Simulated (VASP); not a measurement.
# Gap, carriers and strain in GaP, part 7 of 7

Aim: the gap of GaP, the masses at its band edges and their response to strain. The start is a cell from a database of measured crystal structures.

VASP 6.6.1, plane waves and PAW; the level of theory is named at each step.

So far. Step 12 (Bands of the strained cell, strain hydrostatic 0.5 %): The run ends at a pressure of -3.99 GPa. Step 14 (Bands of the strained cell, strain along x -0.5 %): The run ends at a pressure of -2.47 GPa.

**18. Orbitals for bands with HSE06**

This step: PBE; plane waves and PAW (Ga_d, P) (VASP 6.6.1).

The hybrid starts from PBE orbitals, which saves many expensive cycles.

Input file INCAR:

```
SYSTEM = GaP
PREC = Accurate
ENCUT = 400
EDIFF = 1E-05
NELM = 100
ISMEAR = 0
SIGMA = 0.02
LREAL = .FALSE.
ALGO = Normal
GGA = PE
NBANDS = 15
LORBIT = 11
LWAVE = .TRUE.
LCHARG = .FALSE.
KPAR = 4
```

Input file POSCAR:

```
GaP
1.0
    0.0000000000      2.7252500000      2.7252500000
    2.7252500000      0.0000000000      2.7252500000
    2.7252500000      2.7252500000      0.0000000000
Ga P
1 1
Direct
    0.0000000000      0.0000000000      0.0000000000
    0.7500000000      0.7500000000      0.7500000000
```

Input file KPOINTS:

```
Automatic mesh
0
Gamma
4 4 4
0 0 0
```

PAW data sets: Ga_d and P (LDA family, release 64).

Command:

```bash
$ mpirun -np 4 vasp_std
```

Log:

```text
[banner, memory and clock lines left out]
running    4 mpi-ranks, on    1 nodes
 distrk:  each k-point on    1 cores,    4 groups
 distr:  one band on    1 cores,    1 groups

 POSCAR found type information on POSCAR GaP
 POSCAR found :  2 types and       2 ions
|                                                                             |
|               ----> ADVICE to this user running VASP <----                  |
|                                                                             |
|     You enforced a specific xc type in the INCAR file but a different       |
|     [... a line on the potential file left out ...]
|     I HOPE YOU KNOW WHAT YOU ARE DOING!                                     |
|                                                                             |

 LDA part: xc-table for (Slater+PW92), standard interpolation
 POSCAR, INCAR and KPOINTS ok, starting setup
 FFT: planning ... GRIDC
 FFT: planning ... GRID_SOFT
 FFT: planning ... GRID
 WAVECAR not read
 entering main loop
       N       E                     dE             d eps       ncg     rms          rms(c)
DAV:   1     0.757704766572E+02    0.75770E+02   -0.81541E+03   240   0.147E+03
DAV:   2    -0.364952147125E+01   -0.79420E+02   -0.76378E+02   268   0.275E+02
DAV:   3    -0.917195972076E+01   -0.55224E+01   -0.55066E+01   289   0.649E+01
DAV:   4    -0.925697160463E+01   -0.85012E-01   -0.84997E-01   318   0.881E+00
DAV:   5    -0.925884726354E+01   -0.18757E-02   -0.18756E-02   296   0.115E+00    0.543E+00
DAV:   6    -0.899269272661E+01    0.26615E+00   -0.39257E-01   366   0.947E+00    0.372E+00
DAV:   7    -0.896034860174E+01    0.32344E-01   -0.12268E-01   297   0.224E+00    0.136E+00
DAV:   8    -0.896097156404E+01   -0.62296E-03   -0.15345E-02   289   0.160E+00    0.242E-01
DAV:   9    -0.896152990061E+01   -0.55834E-03   -0.17294E-03   297   0.590E-01    0.134E-01
DAV:  10    -0.896161417268E+01   -0.84272E-04   -0.14323E-04   350   0.145E-01    0.689E-02
DAV:  11    -0.896170435556E+01   -0.90183E-04   -0.13476E-04   254   0.116E-01    0.722E-03
DAV:  12    -0.896170310774E+01    0.12478E-05   -0.44412E-06   253   0.292E-02
   1 F= -.89617031E+01 E0= -.89617031E+01  d E =-.208135E-28
 writing wavefunctions
```

The job ended after 4.8 s (4 MPI ranks of Intel Xeon Platinum 8488C (Sapphire Rapids), shared host; peak memory 0.53 GiB).

Parts of OUTCAR (step 18):

```text
   k-points           NKPTS =      8   k-points in BZ     NKDIM =      8   number of bands    NBANDS=     15

   NELECT =      18.0000    total number of electrons

 E-fermi :   4.9282

 k-point     1 :       0.0000    0.0000    0.0000
  band No.  band energies     occupation
    ...
      5      -9.8203      2.00000
      6      -7.7157      2.00000
      7       4.7753      2.00000
      8       4.7753      2.00000
      9       4.7753      2.00000
     10       6.5830      0.00000
     11       8.6180      0.00000
     12       8.6180      0.00000
     13       8.6180      0.00000
     14      13.5678      0.00000
    ...

  Total        0.6339832      0.6339832      0.6339832      0.0000000      0.0000000      0.0000000
  in kB       25.0922324     25.0922324     25.0922324      0.0000000      0.0000000      0.0000000
  external PRESSURE =      25.0922324 kB  Pullay stress =       0.0000000 kB

 POSITION                                       TOTAL-FORCE (eV/Angst)
 -----------------------------------------------------------------------------------
      0.00000      0.00000      0.00000        -0.000000     -0.000000     -0.000000
      4.08788      4.08788      4.08788         0.000000      0.000000      0.000000
 -----------------------------------------------------------------------------------
    total drift:                               -0.000002     -0.000002     -0.000002

  FREE ENERGIE OF THE ION-ELECTRON SYSTEM (eV)
  ---------------------------------------------------
  free  energy   TOTEN  =        -8.9617031077 eV

  energy  without entropy=       -8.9617031077  energy(sigma->0) =       -8.96170311

[... 6 parts as in an earlier step ...]

[... 10 further parts left out ...]
```

The PAW data sets were made with LDA, a small mismatch for this functional.

A gap read on the k-mesh alone can miss the band edges.

Numbers from this step:

| Quantity | Value |
| --- | --- |
| bands | 15 |
| irreducible k-points | 8 |
| symmetry operations | 24 |
| free energy (TOTEN) | -8.962 eV |
| Fermi energy | 4.928 eV |
| pressure | 2.509 GPa |
| conduction bottom at k | 0.5, 0.5, 0 |
| gap on the k-mesh | 1.621 eV |
| least direct gap on the k-mesh | 1.808 eV |

At this level the gap is 1.62 eV on the k-mesh of the self-consistent run, which can miss the band edges.

**19. Bands with HSE06**

This step: HSE06; plane waves and PAW (Ga_d, P) (VASP 6.6.1).

A quarter of screened exact exchange corrects much of the semilocal gap error; its cost forces a coarser mesh.

Input file INCAR:

```
SYSTEM = GaP
PREC = Accurate
ENCUT = 400
EDIFF = 1E-06
NELM = 100
ISMEAR = 0
SIGMA = 0.02
LREAL = .FALSE.
ALGO = Normal
LHFCALC = .TRUE.
AEXX = 0.25
GGA = PE
HFSCREEN = 0.2
LASPH = .TRUE.
NBANDS = 15
PRECFOCK = Fast
LORBIT = 11
LWAVE = .FALSE.
LCHARG = .FALSE.
KPAR = 4
ISIF = 2
```

POSCAR is that of step 18.

KPOINTS is that of step 18.

Input file KPOINTS_OPT:

```
Line mode
8
Line-mode
Reciprocal
  0.00000000   0.00000000   0.00000000 GAMMA
  0.50000000   0.00000000   0.50000000 X

  0.50000000   0.00000000   0.50000000 X
  0.50000000   0.25000000   0.75000000 W

  0.50000000   0.25000000   0.75000000 W
  0.37500000   0.37500000   0.75000000 K

  0.37500000   0.37500000   0.75000000 K
  0.00000000   0.00000000   0.00000000 GAMMA

  0.00000000   0.00000000   0.00000000 GAMMA
  0.50000000   0.50000000   0.50000000 L

  0.50000000   0.50000000   0.50000000 L
  0.62500000   0.25000000   0.62500000 U

  0.62500000   0.25000000   0.62500000 U
  0.50000000   0.25000000   0.75000000 W

  0.50000000   0.25000000   0.75000000 W
  0.50000000   0.50000000   0.50000000 L

  0.50000000   0.50000000   0.50000000 L
  0.37500000   0.37500000   0.75000000 K

  0.62500000   0.25000000   0.62500000 U
  0.50000000   0.00000000   0.50000000 X
```

The WAVECAR or CHGCAR of an earlier step is read.

Command:

```bash
$ mpirun -np 4 vasp_std
```

Log:

```text
[banner, memory and clock lines left out]
running    4 mpi-ranks, on    1 nodes
 distrk:  each k-point on    1 cores,    4 groups
 distr:  one band on    1 cores,    1 groups

 POSCAR found type information on POSCAR GaP
 POSCAR found :  2 types and       2 ions
 [... a notice as in an earlier step ...]

 LDA part: xc-table for (Slater+PW92), standard interpolation
 found WAVECAR, reading the header
 POSCAR, INCAR and KPOINTS ok, starting setup
 FFT: planning ... GRIDC
 FFT: planning ... GRID_SOFT
 FFT: planning ... GRID
 reading WAVECAR
 the WAVECAR file was read successfully
 initial charge from wavefunction
 entering main loop
       N       E                     dE             d eps       ncg     rms          rms(c)
DAV:   1    -0.107276231181E+02   -0.10728E+02   -0.52673E-01   335   0.163E+01    0.156E+00
DAV:   2    -0.107226099849E+02    0.50131E-02   -0.54420E-02   337   0.373E+00    0.131E+00
DAV:   3    -0.107211046308E+02    0.15054E-02   -0.57579E-03   310   0.138E+00    0.768E-01
DAV:   4    -0.107208388487E+02    0.26578E-03   -0.91048E-04   320   0.327E-01    0.416E-01
DAV:   5    -0.107207548739E+02    0.83975E-04   -0.10100E-04   275   0.822E-02    0.237E-01
DAV:   6    -0.107207315350E+02    0.23339E-04   -0.20075E-05   282   0.383E-02    0.132E-01
DAV:   7    -0.107207226778E+02    0.88572E-05   -0.31849E-06   303   0.168E-02    0.741E-02
DAV:   8    -0.107207192756E+02    0.34022E-05   -0.89588E-07   176   0.816E-03    0.415E-02
DAV:   9    -0.107207180352E+02    0.12404E-05   -0.45343E-07   120   0.542E-03    0.220E-02
DAV:  10    -0.107207175052E+02    0.53001E-06   -0.18921E-07   120   0.344E-03
   1 F= -.10720718E+02 E0= -.10720718E+02  d E =-.831357E-34
 Start KPOINTS_OPT (optional k-point list driver)
k-point batch [1-8\80]
       N       E                     dE             ncg
DAV:   1    -0.205894618523E+03   -0.28419E+04      240
DAV:   2    -0.997441765892E+03   -0.79155E+03      247
DAV:   3    -0.106115907919E+04   -0.63717E+02      303
DAV:   4    -0.106297206228E+04   -0.18130E+01      326
DAV:   5    -0.106299709513E+04   -0.25033E-01      339
DAV:   6    -0.106299775178E+04   -0.65665E-03      379
DAV:   7    -0.106299776122E+04   -0.94333E-05      309
DAV:   8    -0.106299776130E+04   -0.87072E-07      253
[...]
k-point batch [73-80\80]
       N       E                     dE             ncg
DAV:   1    -0.327157791436E+03   -0.52526E+04      240
DAV:   2    -0.108144448670E+04   -0.75429E+03      275
DAV:   3    -0.113590551372E+04   -0.54461E+02      303
DAV:   4    -0.113708478551E+04   -0.11793E+01      324
DAV:   5    -0.113710693441E+04   -0.22149E-01      331
DAV:   6    -0.113710805567E+04   -0.11213E-02      402
DAV:   7    -0.113710806945E+04   -0.13785E-04      331
DAV:   8    -0.113710806954E+04   -0.88702E-07      260
```

Run time: 1.9 min. Hardware: 4 MPI ranks; peak memory 0.97 GiB; 7.6 min of CPU time.

From OUTCAR (step 19):

```text
   k-points           NKPTS =      8   k-points in BZ     NKDIM =     64   number of bands    NBANDS=     15

   NELECT =      18.0000    total number of electrons

  exchange ACFDT corr.  =         0.00000000  see jH, gK, PRB 81, 115126

 E-fermi :   4.4626

 k-point     1 :       0.0000    0.0000    0.0000
  band No.  band energies     occupation
    ...
      5     -12.7809      2.00000
      6      -9.4627      2.00000
      7       4.2941      2.00000
      8       4.2941      2.00000
      9       4.2941      2.00000
     10       7.1428      0.00000
     11       9.0821      0.00000
     12       9.0821      0.00000
     13       9.0821      0.00000
     14      14.1937      0.00000
    ...

  Total        0.1455373      0.1455373      0.1455373     -0.0000000      0.0000000     -0.0000000
  in kB        5.7601781      5.7601781      5.7601781     -0.0000000      0.0000000     -0.0000000
  external PRESSURE =       5.7601781 kB  Pullay stress =       0.0000000 kB

 POSITION                                       TOTAL-FORCE (eV/Angst)
 -----------------------------------------------------------------------------------
      0.00000      0.00000      0.00000         0.000000     -0.000000     -0.000000
      4.08788      4.08788      4.08788        -0.000000      0.000000      0.000000
 -----------------------------------------------------------------------------------
    total drift:                                0.000024      0.000039      0.000008

  FREE ENERGIE OF THE ION-ELECTRON SYSTEM (eV)
  ---------------------------------------------------
  free  energy   TOTEN  =       -10.7207175052 eV

  energy  without entropy=      -10.7207175052  energy(sigma->0) =      -10.72071751

[... 7 parts as in an earlier step ...]

[... 9 further parts left out ...]
```

The k-mesh is coarse for exact exchange; levels may shift by about 0.1 eV on a finer one.

Numbers from this step:

| Quantity | Value |
| --- | --- |
| SCF cycles | 10 |
| free energy (TOTEN) | -10.72 eV |
| Fermi energy | 4.463 eV |
| pressure | 0.5760 GPa |
| least gap on mesh and path | 2.292 eV |
| least direct gap on mesh and path | 2.848 eV |
| conduction bottom at k | 0.4286, 0, 0.4286 |

Electronic bands along the path, in eV, zero at the valence-band top; v1 is the highest filled band, c1 the lowest empty one:

```tsv
point	v3	v2	v1	c1	c2	c3	c4
Γ	0.00	0.00	0.00	2.85	4.79	4.79	4.79
X	-7.32	-2.91	-2.91	2.32	2.60	12.07	12.07
W	-7.07	-3.87	-3.67	5.53	6.00	7.06	7.16
K	-7.08	-4.25	-2.44	2.95	5.76	9.45	9.47
Γ	0.00	0.00	0.00	2.85	4.79	4.79	4.79
L	-7.21	-1.21	-1.21	2.55	5.63	5.63	9.30
U	-7.08	-4.25	-2.44	2.95	5.76	9.45	9.47
W	-7.07	-3.87	-3.67	5.53	6.00	7.06	7.16
L	-7.21	-1.21	-1.21	2.55	5.63	5.63	9.30
K	-7.08	-4.25	-2.44	2.95	5.76	9.45	9.47
jump to U	-7.08	-4.25	-2.44	2.95	5.76	9.45	9.47
X	-7.32	-2.91	-2.91	2.32	2.60	12.07	12.07
```

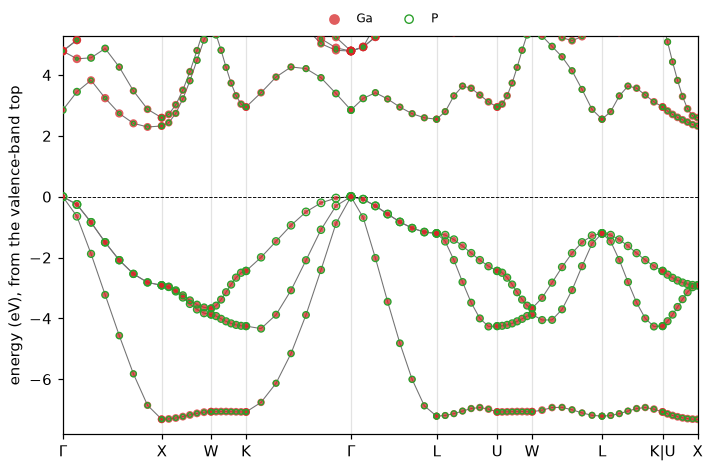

Electronic bands along the path; dots are coloured as in the legend, and their area grows with the weight.

**20. Summary of results**

```json
{
 "gap, LDA": "1.44 eV",
 "gap with spin-orbit coupling": "1.41 eV",
 "gap, HSE06 without spin-orbit coupling": "2.29 eV",
 "electron masses, over edge bands and x, y, z, with spin-orbit coupling": "0.21 to 1.1 electron masses",
 "hole masses, over edge bands and x, y, z, with spin-orbit coupling": "0.14 to 0.36 electron masses",
 "mean electronic dielectric constant": "11.0"
}
```

**Reading.** In this F-43m structure, which need not be the stable phase, the LDA gap is 1.44 eV and indirect; the smallest direct gap is 1.64 eV. Spin-orbit coupling changes the gap by -0.03 eV. HSE06, on a coarser mesh, gives 2.29 eV, 0.85 eV more. The two step lengths give masses within 28 % of each other; the spread may come from bands that bend away from a parabola or from noise in the tiny energy differences of the short step. The strain series leaves spin-orbit coupling out, which changes how the degenerate top splits under uniaxial strain, so those slopes would differ with it. Stretching all axes by 0.5 % moves the gap by +24 meV. Where a small direct gap sets a mass, a semilocal functional that makes the gap too small makes the mass too light; phonons, excitons and temperature are left out.

[Lines on the potential files, build, host, timing and source positions are cut from VASP's logs without a mark.]

[Logs are printed without paths, hosts, clocks, repeated set-up lines and the standing remarks that a program may print on its own settings, such as how far it seeks lower states.]

[Hosts, paths, dates, database ids (printed as entryN), source tags and the programs' standing remarks are cut or masked in the printed files.]

[In band tables of VASP the shares of atoms and orbitals are scaled to a sum of 1 inside the atoms' spheres.]
